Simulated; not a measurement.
# MnHg: parallel and opposed starts

Does MnHg prefer parallel or opposed moments?

Program: an electronic-structure code. Level of theory: PBEsol; plane-wave spin-polarised DFT, collinear, default PAW files, self-consistent single point. Results are calculated unless marked as measured.

## (1) The starting structure

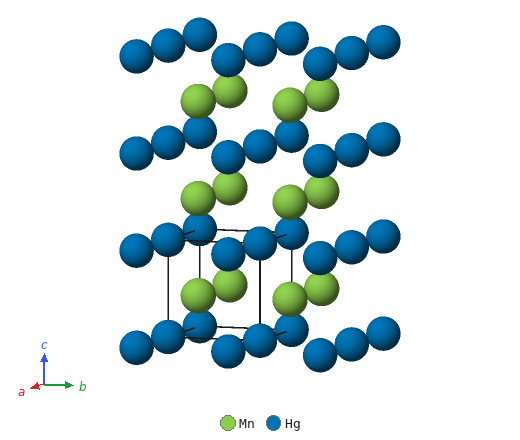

Start, viewed slightly off an axis; manganese green, mercury blue. 2×2×3 cells are drawn. Some periodic images of atoms are drawn too.

## (2) Run 1 (ferro +)

A self-consistent run from these starting moments shows which magnetic state they lead to.

All moments start parallel, the simplest order.

Contents of input.yaml:

```yaml
crystal:
  lattice:
    - [3.288, 0.0, 0.0]
    - [0.0, 3.288, 0.0]
    - [0.0, 0.0, 3.313]
  atoms:
    - { symbol: Mn, position: [0.5, 0.5, 0.5], spin: 3.5 }
    - { symbol: Hg, position: [0.0, 0.0, 0.0] }
magnetization:
  spin_polarized: true
kpoints:
  mp_grid: { grid: [12, 12, 12] }
hamiltonian:
  xc: pbesol
scf:
  occupations: { method: fermi_dirac, width: 0.1 }
  lower_state_search: "off"
checkpoint:
  write: ground.run
  compress: false
  write_wavefunctions: false
  write_every: 100000
```

The run is started by

```console
dft run input.yaml --threads 2 --pin off --max-ram 5120MiB --backend cpu --events-out ev --progress --plain --runs-dir out
```

Numbers of over 12 decimals in the logs are rounded to 6 here.

The log of the run:

```text
Engine: dft, aarch64-unknown-linux-gnu
Pseudopotentials: kind: paw
Pseudopotential: Mn, paw, valence charge 15, recommended cutoff 420 eV (normal), Mn.paw
Pseudopotential: Hg, paw, valence charge 20, recommended cutoff 420 eV (normal), Hg.paw
Functional definition: PBEsol
  exchange = pbesol_x
  correlation = pbesol_c
Crystal: 2 atoms, lattice volume = 35.817 Å³
Basis set: ecut = 420 eV, 739 PW (Γ)
Bands: 24, of which v1, the nominal top of the filled ones, is band 18 counted from 1 (17 counted from 0)
Symmetry: 16 space group operations
Space group: P4/mmm (ITA 123), of the structure as read, at distance tolerance 3.3e-5 Å
Magnetic group: BNS 123.339 (UNI 999), of the structure as read, at distance tolerance 3.3e-5 Å
k-points: 196 of 1728
Non-local potential: Mn, projectors of the file, l = 0: 3, l = 1: 2, l = 2: 3, l = 3: 1
Non-local potential: Hg, projectors of the file, l = 0: 3, l = 1: 2, l = 2: 2, l = 3: 1
PAW form: soft (Blöchl's): semilocal exchange-correlation on the pseudo side does not see the compensation charge
PAW frozen core: Mn, regenerated for the run's functional, and the local potential with it (the file was generated under x = pbe(κ = 0.804, μ = 0.219515), c = pbe(β = 0.066725))
PAW frozen core: Hg, regenerated for the run's functional, and the local potential with it (the file was generated under x = pbe(κ = 0.804, μ = 0.219515), c = pbe(β = 0.066725))
PAW one-centre angular grid: Mn, 590 points (default); XC on 64 Gauss nodes
PAW one-centre angular grid: Hg, 590 points (default); XC on 64 Gauss nodes
Initial density: superposition of atomic densities (chi_scale 0.1, normalization cell)
Starting moments: Σ|m| = 3.5 μB on 1 of 2 sites
Initial wavefunctions: pseudopotential atomic-orbital guess
Functional: x = pbesol(κ = 0.804, μ = 0.123457), c = pbesol(β = 0.046)
SCF iter   1: F=—  HF=-17537.079125 eV  |F-HF|=—  |Δ(HF+E_count)|=         —  Δρ=6.54e-2 (↑6.54e-2 ↓4.96e-2)  dr2=6.34e0  dr2_m=4.89e-2  M=3.367 μB ∫|m|=3.520 μB  β_m=0.30  ethr=3.10e-3  ⟨swp⟩=4.3  Hψ=33871  notcnv=0
preconditioner: auto → Kerker (q_TF=auto, 2.718 Å⁻¹)  [metal: Δε(μ)=0.005 eV  Ē_g=9.691 eV  σ=0.100 eV  W_gap=0.01  n_scr=18 (ndim 8)  ℏωp=27.0 eV  f_vac=0.000  D(μ)=2.78/eV (n_scr^D=26)]
spin=Collinear: Kerker preconditioning applied to the charge; magnetization (m = ρ↑ − ρ↓) channel mixes plain (no charge-response kernel on spin).
SCF iter   2: F=—  HF=-17536.296021 eV  |F-HF|=—  |Δ(HF+E_count)|=   7.83e-1  Δρ=2.51e-2 (↑2.51e-2 ↓2.41e-2)  dr2=8.83e-1  dr2_m=8.60e-2  M=3.588 μB ∫|m|=3.752 μB  β_m=0.30  ethr=3.10e-3  ⟨swp⟩=2.3  Hψ=16799  notcnv=0  defer=107
Mixer restart at iter 2: flushing history
spin-set hold released at iteration 2 (the charge has settled, or the pull on large starting moments outlasts its swing): the magnetisation degrees of freedom join the quasi-Newton model from the next iteration; the mixer history was flushed
SCF iter   3: F=—  HF=-17536.163174 eV  |F-HF|=—  |Δ(HF+E_count)|=   1.33e-1  Δρ=1.98e-2 (↑1.91e-2 ↓1.98e-2)  dr2=4.01e-1  dr2_m=7.21e-2  M=3.639 μB ∫|m|=3.819 μB  β_m=0.65  ethr=2.52e-3  ⟨swp⟩=2.0  Hψ=13854  notcnv=0  defer=82
SCF iter   4: F=—  HF=-17536.067336 eV  |F-HF|=—  |Δ(HF+E_count)|=   9.58e-2  Δρ=8.21e-3 (↑8.21e-3 ↓6.64e-3)  dr2=7.20e-3  dr2_m=1.60e-2  M=3.780 μB ∫|m|=4.000 μB  β_m=0.82  ethr=1.14e-3  ⟨swp⟩=2.2  Hψ=15499  notcnv=0  defer=83
SCF iter   5: F=—  HF=-17536.080564 eV  |F-HF|=—  |Δ(HF+E_count)|=   1.32e-2  Δρ=6.29e-3 (↑5.74e-3 ↓6.29e-3)  dr2=4.61e-2  dr2_m=2.84e-4  M=3.852 μB ∫|m|=4.077 μB  β_m=0.82  ethr=2.06e-5  ⟨swp⟩=2.0  Hψ=21329  notcnv=0  defer=76
SCF iter   6: F=—  HF=-17536.071919 eV  |F-HF|=—  |Δ(HF+E_count)|=   8.65e-3  Δρ=1.62e-3 (↑1.62e-3 ↓5.64e-4)  dr2=7.14e-4  dr2_m=1.65e-4  M=3.842 μB ∫|m|=4.069 μB  β_m=0.86  ethr=2.06e-5  ⟨swp⟩=2.0  Hψ=18285  notcnv=0  defer=76
SCF iter   7: F=—  HF=-17536.071934 eV  |F-HF|=—  |Δ(HF+E_count)|=   1.55e-5  Δρ=6.16e-4 (↑6.16e-4 ↓4.13e-4)  dr2=2.49e-4  dr2_m=4.69e-6  M=3.844 μB ∫|m|=4.070 μB  β_m=0.93  ethr=2.04e-6  ⟨swp⟩=2.2  Hψ=13745  notcnv=0  defer=76
SCF iter   8: F=—  HF=-17536.071905 eV  |F-HF|=—  |Δ(HF+E_count)|=   2.96e-5  Δρ=1.18e-4 (↑6.57e-5 ↓1.18e-4)  dr2=1.30e-5  dr2_m=3.84e-7  M=3.846 μB ∫|m|=4.072 μB  β_m=0.97  ethr=7.12e-7  ⟨swp⟩=1.9  Hψ=10803  notcnv=0  defer=76
SCF iter   9: F=—  HF=-17536.071904 eV  |F-HF|=—  |Δ(HF+E_count)|=   1.06e-6  Δρ=3.46e-5 (↑3.46e-5 ↓3.43e-5)  dr2=1.76e-6  dr2_m=1.55e-8  M=3.846 μB ∫|m|=4.072 μB  β_m=0.98  ethr=3.72e-8  ⟨swp⟩=1.1  Hψ=9449  notcnv=0  defer=76
iter 10 met the thresholds in force, and the SCF goes on: an eigenvalue changes by 0.53 meV, over its tolerance of 0.50 meV (output.eigenvalues, Limitations)
SCF iter  10: F=-17536.071903 eV  HF=-17536.071903 eV  |F-HF|=8.19e-9  |Δ(HF+E_count)|=   2.37e-7  Δρ=5.40e-6 (↑3.74e-6 ↓5.40e-6)  dr2=1.97e-8  dr2_m=5.10e-10  M=3.846 μB ∫|m|=4.072 μB  β_m=0.99  ethr=2.86e-10  ⟨swp⟩=1.9  Hψ=25504  notcnv=0
SCF iter  11: F=-17536.071903 eV  HF=-17536.071903 eV  |F-HF|=3.35e-10  |Δ(HF+E_count)|=  8.88e-10  Δρ=9.84e-7 (↑9.84e-7 ↓9.76e-7)  dr2=1.04e-9  dr2_m=1.29e-11  M=3.846 μB ∫|m|=4.072 μB  ethr=5.61e-11  ⟨swp⟩=1.0  Hψ=25199  notcnv=0
SCF 1 converged in 11 iterations: F = -17536.071903 eV  dr2 = 1.04e-9
  greatest PAW one-centre occupation: 1.003 electrons in one spin orbital (limit 2), on the Mn atom at site 0 (counted from 0), in its partial waves of l = 1
SCF converged after 11 iterations
an eigenvalue changed by more than its tolerance at an iteration that met the thresholds in force, so the SCF went on 1 time: the last check found none over its tolerance
Magnetization: 3.8456 μB (19.4228 up, 15.5772 down)
Absolute magnetization: 4.0763 μB (∫|ρ↑−ρ↓|, with the PAW one-centre terms)
Spin contamination: 0.1329 ħ² per cell (⟨S²⟩ above its minimum at these occupations)
Per-site moments (μB) at R_I (Å): [(3.804573, 1.177575), (-0.023632, 1.177575)]
Free energy (F): -17536.071903 eV
Harris-Foulkes:  -17536.071903 eV  (|F-HF|=3.35e-10)
Internal energy: -17536.017878 eV  (E = F + TS)
E sigma→0 (E₀):  -17536.044891 eV
Entropy (-TS):   -0.054025 eV (-27.013 meV/atom)
Fermi energy:    16.383558 eV
--- Per-component energies (eV) ---
  E_band       = -588.604211
  E_kinetic    = 904.879952
  E_local      = -4207.725727  (includes V_loc(G=0)·N_el)
  E_nonlocal   = 325.317427
  E_hartree    = 1770.555899
  E_xc         = -330.502324
  E_vxc        = -405.064309  (∫ρ·V_xc dr)
  E_paw        = -11074.819345  (= ΣΔE_a)
  E_vpaw       = -747.124127  (= ΣTr[D̂ρ^β])
  E_aug_tail   = 0.000896  (compensation charges beyond the density's cutoff)
  E_ewald      = -4924.222958
  E_core_change = 0.498302  (= ΣΔE_core)
  E_smearing   = -0.054025  (= −TS)
  E_closure    = 0.000000  (closes the sum)
  Σ components = -17536.071903   (vs F -17536.071903, Δ=0.00e0)
```

Run time: 8.8 s. Hardware: 2 threads of Arm Neoverse V2, shared host; peak memory 0.48 GiB.

Site moment by atom:

```csv
atom,site moment (μB)
Mn1,3.80
Hg2,-0.02
```

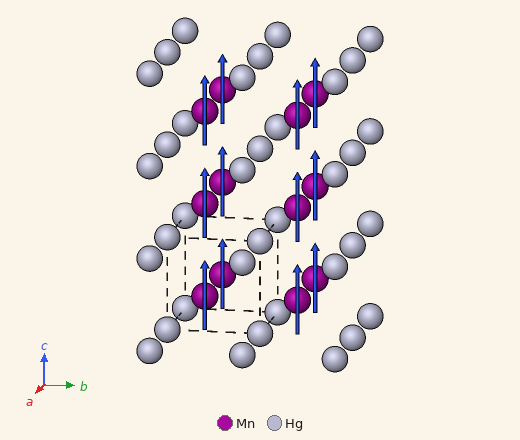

Site moment as arrows, the longest 3.80 μB. Up and down stand for the sign. Arrows give size and sign along the axis of quantisation, drawn up and down the page. 2×2×3 cells are drawn. Some periodic images of atoms are drawn too.

The run ends ferromagnetic, with moments up to 3.80 μB.

## (3) Run 2 (antiferro q=(1/2,1/2,1/2) +−)

Wavevectors q are in fractions of the reciprocal vectors of the first cell as typed.

Opposed moments come next; the k mesh has the same density, so that energies compare.

The cell is doubled to 4 atoms to hold this order.

input.yaml, the sections that differ from step 2:

```yaml
crystal:
  lattice:
    - [6.576, 0.0, 0.0]
    - [3.288, 3.288, 0.0]
    - [3.288, 0.0, 3.313]
  atoms:
    - { symbol: Mn, position: [0.75, 0.5, 0.5], spin: 3.5 }
    - { symbol: Mn, position: [0.25, 0.5, 0.5], spin: -3.5 }
    - { symbol: Hg, position: [0.0, 0.0, 0.0] }
    - { symbol: Hg, position: [0.5, 0.0, 0.0] }
kpoints:
  mp_grid: { grid: [6, 12, 12] }
# magnetization, hamiltonian, scf, checkpoint: as in step 2
```

The log of the run:

```text
[...]
Crystal: 4 atoms, lattice volume = 71.633 Å³
Basis set: ecut = 420 eV, 1411 PW (Γ)
Bands: 47, of which v1, the nominal top of the filled ones, is band 35 counted from 1 (34 counted from 0)
Symmetry: 16 space group operations
[...]
k-points: 100 of 864
[...]
Starting moments: Σ|m| = 7 μB on 2 of 4 sites
Starting magnetic order: antiferromagnet; a translation exchanges its spin sublattices: spin-degenerate at every k-point
[...]
the translation (0.5, 0, 0) carries every atom to within crystal.symmetry.tolerance of an atom of its element with the starting moment reversed, but both spin channels are solved: the dense FFT box has an odd point count along it
SCF iter   1: F=—  HF=-35074.221335 eV  |F-HF|=—  |Δ(HF+E_count)|=         —  Δρ=5.56e-2 (↑5.56e-2 ↓5.56e-2)  dr2=1.16e1  dr2_m=1.07e-1  M=-0.000 μB ∫|m|=7.166 μB  β_m=0.30  ethr=3.10e-3  ⟨swp⟩=4.6  Hψ=29610  notcnv=0  defer=188
[...]
SCF iter  11: F=-35072.344298 eV  HF=-35072.344298 eV  |F-HF|=2.47e-10  |Δ(HF+E_count)|=   9.64e-8  Δρ=1.34e-6 (↑1.34e-6 ↓1.16e-6)  dr2=2.34e-9  dr2_m=2.12e-10  M=0.000 μB ∫|m|=8.194 μB  ethr=1.43e-10  ⟨swp⟩=1.9  Hψ=23249  notcnv=0
SCF 1 converged in 11 iterations: F = -35072.344298 eV  dr2 = 2.34e-9
[...]
SCF converged after 11 iterations
Magnetization: 0.0000 μB (35.0000 up, 35.0000 down)
Absolute magnetization: 8.2180 μB (∫|ρ↑−ρ↓|, with the PAW one-centre terms)
[...]
Per-site moments (μB) at R_I (Å): [(3.839427, 1.177575), (-3.839426, 1.177575), (2.494941773340275e-8, 1.177575), (2.494941827280955e-8, 1.177575)]
Free energy (F): -35072.344298 eV
[...]
Internal energy: -35072.266133 eV  (E = F + TS)
E sigma→0 (E₀):  -35072.305216 eV
Entropy (-TS):   -0.078166 eV (-19.541 meV/atom)
Fermi energy:    16.413939 eV
[...]
```

Elapsed: 17 s, on 2 threads; peak memory 0.67 GiB.

Site moment by atom:

```csv
atom,site moment (μB)
Mn1,3.84
Mn2,-3.84
Hg3,0.00
Hg4,0.00
```

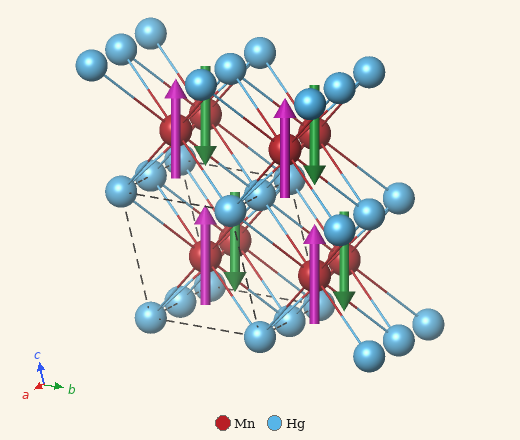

Site moment as arrows, the longest 3.84 μB. Up and down stand for the sign. Arrows give size and sign along the axis of quantisation, drawn up and down the page. The two directions have two colours. Bonds to atoms that aren't drawn are left out. 1×2×2 cells are drawn. Some periodic images of atoms are drawn too.

The run ends antiferromagnetic, with moments up to 3.84 μB, 50.1 meV an atom below the first run in free energy.

## (4) Run 3 (antiferro q=(1/2,1/2,0) +−)

The density is converged from the given moments; the state reached depends on that start.

The cell is doubled to 4 atoms to hold this order.

This run holds the same structure in another cell (c 4.668 → 3.313 Å, α 60.1 → 90.0°, β 45.2 → 90.0°).

input.yaml, the sections that differ from step 3:

```yaml
crystal:
  lattice:
    - [6.576, 0.0, 0.0]
    - [3.288, 3.288, 0.0]
    - [0.0, 0.0, 3.313]
  atoms:
    - { symbol: Mn, position: [0.0, 0.5, 0.5], spin: 3.5 }
    - { symbol: Mn, position: [0.5, 0.5, 0.5], spin: -3.5 }
    - { symbol: Hg, position: [0.0, 0.0, 0.0] }
    - { symbol: Hg, position: [0.5, 0.0, 0.0] }
# magnetization, kpoints, hamiltonian, scf, checkpoint: as in step 3
```

The log of the run:

```text
[...]
Crystal: 4 atoms, lattice volume = 71.633 Å³
Basis set: ecut = 420 eV, 1419 PW (Γ)
Bands: 47, of which v1, the nominal top of the filled ones, is band 35 counted from 1 (34 counted from 0)
Symmetry: 16 space group operations
[...]
k-points: 112 of 864
[...]
Starting moments: Σ|m| = 7 μB on 2 of 4 sites
[...]
Absolute magnetization: 8.0792 μB (∫|ρ↑−ρ↓|, with the PAW one-centre terms)
[...]
Per-site moments (μB) at R_I (Å): [(3.835652, 1.177575), (-3.835667, 1.177575), (-6.641156856238427e-7, 1.177575), (-6.641156850317527e-7, 1.177575)]
Free energy (F): -35072.014577 eV
[...]
Internal energy: -35071.904978 eV  (E = F + TS)
E sigma→0 (E₀):  -35071.959778 eV
Entropy (-TS):   -0.109599 eV (-27.400 meV/atom)
Fermi energy:    16.302814 eV
[...]
[key lines of the parts left out:]
SCF converged after 11 iterations
Magnetization: -0.0000 μB (35.0000 up, 35.0000 down)
```

Wall time 17 s (2 threads); peak memory 0.72 GiB.

Site moment by atom:

```csv
atom,site moment (μB)
Mn1,3.84
Mn2,-3.84
Hg3,0.00
Hg4,0.00
```

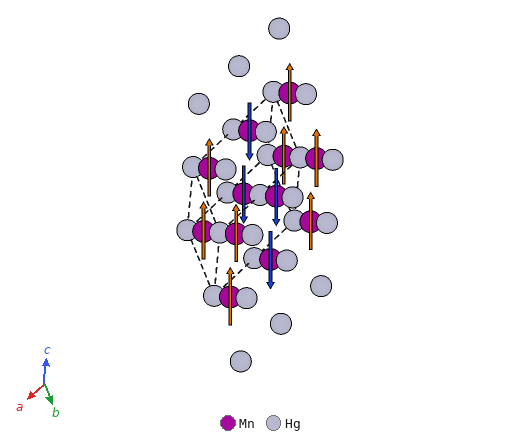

Site moment as arrows, the longest 3.84 μB. Up and down stand for the sign. Arrows give size and sign along the axis of quantisation, drawn up and down the page. The two directions have two colours. 1×2×2 cells are drawn. Some periodic images of atoms are drawn too.

The run ends antiferromagnetic, with moments up to 3.84 μB, 32.3 meV an atom above the first run in free energy.

## (5) Start 4: antiferro q=(0,1/2,1/2) +−

This order needs a doubled cell of 4 atoms.

This run holds the same structure in another cell (a 6.576 → 3.288 Å, b 4.650 → 6.576 Å, c 3.313 → 4.668 Å, α 90.0 → 45.2°, γ 45.0 → 90.0°).

input.yaml, the sections that differ from step 4:

```yaml
crystal:
  lattice:
    - [3.288, 0.0, 0.0]
    - [0.0, 6.576, 0.0]
    - [0.0, 3.288, 3.313]
  atoms:
    - { symbol: Mn, position: [0.5, 0.0, 0.5], spin: 3.5 }
    - { symbol: Mn, position: [0.5, 0.5, 0.5], spin: -3.5 }
    - { symbol: Hg, position: [0.0, 0.0, 0.0] }
    - { symbol: Hg, position: [0.0, 0.5, 0.0] }
kpoints:
  mp_grid: { grid: [12, 6, 12] }
# magnetization, hamiltonian, scf, checkpoint: as in step 4
```

The log of the run:

```text
[...]
Crystal: 4 atoms, lattice volume = 71.633 Å³
Basis set: ecut = 420 eV, 1423 PW (Γ)
Bands: 47, of which v1, the nominal top of the filled ones, is band 35 counted from 1 (34 counted from 0)
Symmetry: 8 space group operations
[...]
k-points: 175 of 864
[...]
Starting moments: Σ|m| = 7 μB on 2 of 4 sites
[...]
Absolute magnetization: 8.0739 μB (∫|ρ↑−ρ↓|, with the PAW one-centre terms)
[...]
Per-site moments (μB) at R_I (Å): [(3.834118, 1.177575), (-3.834122, 1.177575), (-1.6047412484916396e-7, 1.177575), (-1.6047412502229615e-7, 1.177575)]
Free energy (F): -35072.017328 eV
[...]
Internal energy: -35071.910186 eV  (E = F + TS)
E sigma→0 (E₀):  -35071.963757 eV
Entropy (-TS):   -0.107142 eV (-26.786 meV/atom)
Fermi energy:    16.299795 eV
[...]
[key lines of the parts left out:]
SCF converged after 11 iterations
Magnetization: -0.0000 μB (35.0000 up, 35.0000 down)
```

Elapsed: 27 s, on 2 threads; peak memory 0.93 GiB.

The run ends antiferromagnetic, with moments up to 3.83 μB, 31.6 meV an atom above the first run in free energy.

## (6) Run 5 (antiferro q=(0,0,1/2) +−)

The cell is doubled to 4 atoms to hold this order.

This run holds the same structure in another cell (b 6.576 → 3.288 Å, c 4.668 → 6.626 Å, α 45.2 → 90.0°).

input.yaml, the sections that differ from step 5:

```yaml
crystal:
  lattice:
    - [3.288, 0.0, 0.0]
    - [0.0, 3.288, 0.0]
    - [0.0, 0.0, 6.626]
  atoms:
    - { symbol: Mn, position: [0.5, 0.5, 0.25], spin: 3.5 }
    - { symbol: Mn, position: [0.5, 0.5, 0.75], spin: -3.5 }
    - { symbol: Hg, position: [0.0, 0.0, 0.0] }
    - { symbol: Hg, position: [0.0, 0.0, 0.5] }
kpoints:
  mp_grid: { grid: [12, 12, 6] }
# magnetization, hamiltonian, scf, checkpoint: as in step 5
```

The log of the run:

```text
[...]
Crystal: 4 atoms, lattice volume = 71.633 Å³
Basis set: ecut = 420 eV, 1447 PW (Γ)
Bands: 47, of which v1, the nominal top of the filled ones, is band 35 counted from 1 (34 counted from 0)
Symmetry: 16 space group operations
[...]
k-points: 112 of 864
[...]
Starting moments: Σ|m| = 7 μB on 2 of 4 sites
[...]
Absolute magnetization: 8.1697 μB (∫|ρ↑−ρ↓|, with the PAW one-centre terms)
[...]
Per-site moments (μB) at R_I (Å): [(3.821226, 1.177575), (-3.821212, 1.177575), (4.4934031162905107e-7, 1.177575), (4.4934031140702245e-7, 1.177575)]
Free energy (F): -35072.235046 eV
[...]
Internal energy: -35072.129152 eV  (E = F + TS)
E sigma→0 (E₀):  -35072.182099 eV
Entropy (-TS):   -0.105894 eV (-26.473 meV/atom)
Fermi energy:    16.413876 eV
[...]
[key lines of the parts left out:]
SCF converged after 12 iterations
Magnetization: 0.0000 μB (35.0000 up, 35.0000 down)
```

It took 17 s on 2 threads; peak memory 0.71 GiB.

The run ends antiferromagnetic, with moments up to 3.82 μB, 22.8 meV an atom below the first run in free energy.

## (7) The states side by side

Lowest of the starts tried; no proof of the ground state. Ranking, by row:

```csv
typed order,final state,order kept,energy over the lowest (meV an atom),energy (meV a magnetic atom),largest moment (μB),net moment (μB a cell),atoms
"antiferro q=(1/2,1/2,1/2) +-",antiferromagnetic,yes,0,0,3.839,0,4
"antiferro q=(0,0,1/2) +-",antiferromagnetic,yes,27.31,54.63,3.821,0,4
ferro +,ferromagnetic,yes,50.12,100.2,3.805,3.846,2
"antiferro q=(0,1/2,1/2) +-",antiferromagnetic,yes,81.74,163.5,3.834,0,4
"antiferro q=(1/2,1/2,0) +-",antiferromagnetic,yes,82.43,164.9,3.836,0,4
```

## (8) Check by the couplings

Couplings from a run on the lowest state (constrained moments), the nearest shells, then any above a tenth of the largest J:

```csv
pair,distance (Å),mean J (meV),range within the shell (meV)
Mn–Mn,3.29,6.77,0
Mn–Mn,3.31,6.28,0
Mn–Mn,4.65,9.37,0
Mn–Mn,4.67,9.27,0
Mn–Mn,5.71,-6.47,0
Mn–Mn,6.58,1.17,0
Mn–Mn,6.63,1.07,0
Mn–Mn,7.35,1.27,0
Mn–Mn,7.36,1.13,0
Mn–Mn,7.40,1.08,0
Mn–Mn,8.06,-1.20,0
Mn–Mn,8.09,-1.10,0
```

With E = −Σ J e·e over ordered pairs, summed pair by pair out to 11.88 Å, the orders cost (meV a magnetic atom):

```csv
typed order,self-consistent,from the couplings
"antiferro q=(1/2,1/2,1/2) +-",0.0,0.0
"antiferro q=(0,0,1/2) +-",54.6,32.9
ferro +,100.2,-17.6
"antiferro q=(0,1/2,1/2) +-",163.5,171.3
"antiferro q=(1/2,1/2,0) +-",164.9,168.9
```

## (9) Outcome

```json
{"lowest state found": "antiferromagnetic (typed antiferro q=(1/2,1/2,1/2) +−)", "largest site moment in that state": "3.84 μB", "net moment a cell in that state": "0 μB", "next state": "antiferromagnetic, 54.6 meV a magnetic atom higher"}
```

What this shows: Of the runs that finished, the antiferromagnetic state from the start «antiferro q=(1/2,1/2,1/2) +−» lies lowest, with moments up to 3.84 μB, 55 meV a magnetic atom below the next, another antiferromagnetic state. The moments on Mn change by no more than 1 % between the orders, so they keep their size. A coupling run on the lowest state with moments reads a negative rotation (-59 meV a cell at q = (0.00, 0.00, 0.25) of its cell, a point of a coarse mesh), so another order, collinear or not, may lie lower; for orders in the ranking the self-consistent energies outweigh this reading. The couplings rank the orders otherwise than the self-consistent runs; why was not tested.

Caveats: Only free energies at a smearing of 0.1 eV are compared; with states at the Fermi level the differences shift at zero width. Only 5 distinct collinear end states were compared; further patterns, canted and longer-period orders are not in the ranking. The cell is a database entry; whether it is the phase that this substance takes at low temperature was not checked, so the results belong to this structure alone. The program's own search for lower states was off in the run that this rests on.

[Logs and program files are shortened in this print: banners, set-up blocks, solver, clock and traceback lines can be left out without a mark of their own.]

[Logs are printed without paths, hosts, clocks, repeated set-up lines and the standing remarks that a program may print on its own settings, such as how far it seeks lower states.]

[Hosts, paths, dates, database ids (printed as entryN), source tags and the programs' standing remarks are cut or masked in the printed files.]

[Where a cell is said to come from a database of computed structures, the database is the Materials Project.]
